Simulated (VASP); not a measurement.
# Electron bands of TlBiSe₂

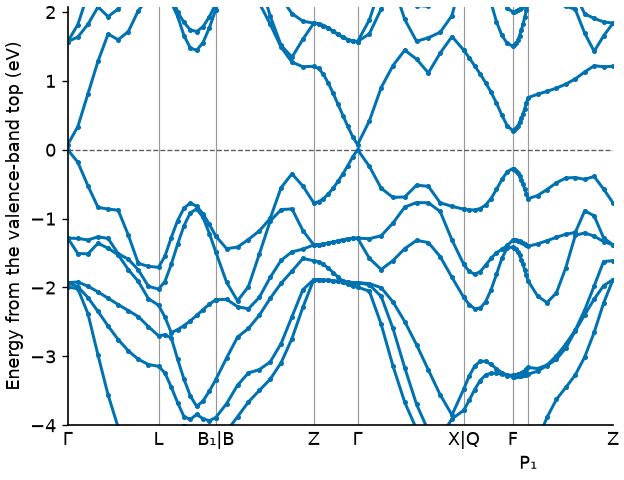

TlBiSe₂ (space group R3̄m, No. 166); a = 4.282 Å and c = 22.755 Å. These bands were taken from an LDA calculation by VASP (a plane-wave cutoff of 350 eV and 6 × 6 × 6 k-points). Dots are the computed points. Zero is the top of the valence band.

Both band edges lie at Γ on this path. The gap is 0.07 eV and direct on this path, to within 0.01 eV. Spin–orbit coupling is left out; with Bi and Tl in the crystal it would split and shift some of these bands, gaps included.

Run time: 28 s on 8 MPI ranks of Intel Xeon Platinum 8259CL at 2.50GHz (Skylake/Cascade Lake), shared host (VASP, SCF and bands, LDA, TlBiSe2, 4 atoms, k-mesh 6×6×6, cutoff 350 eV).
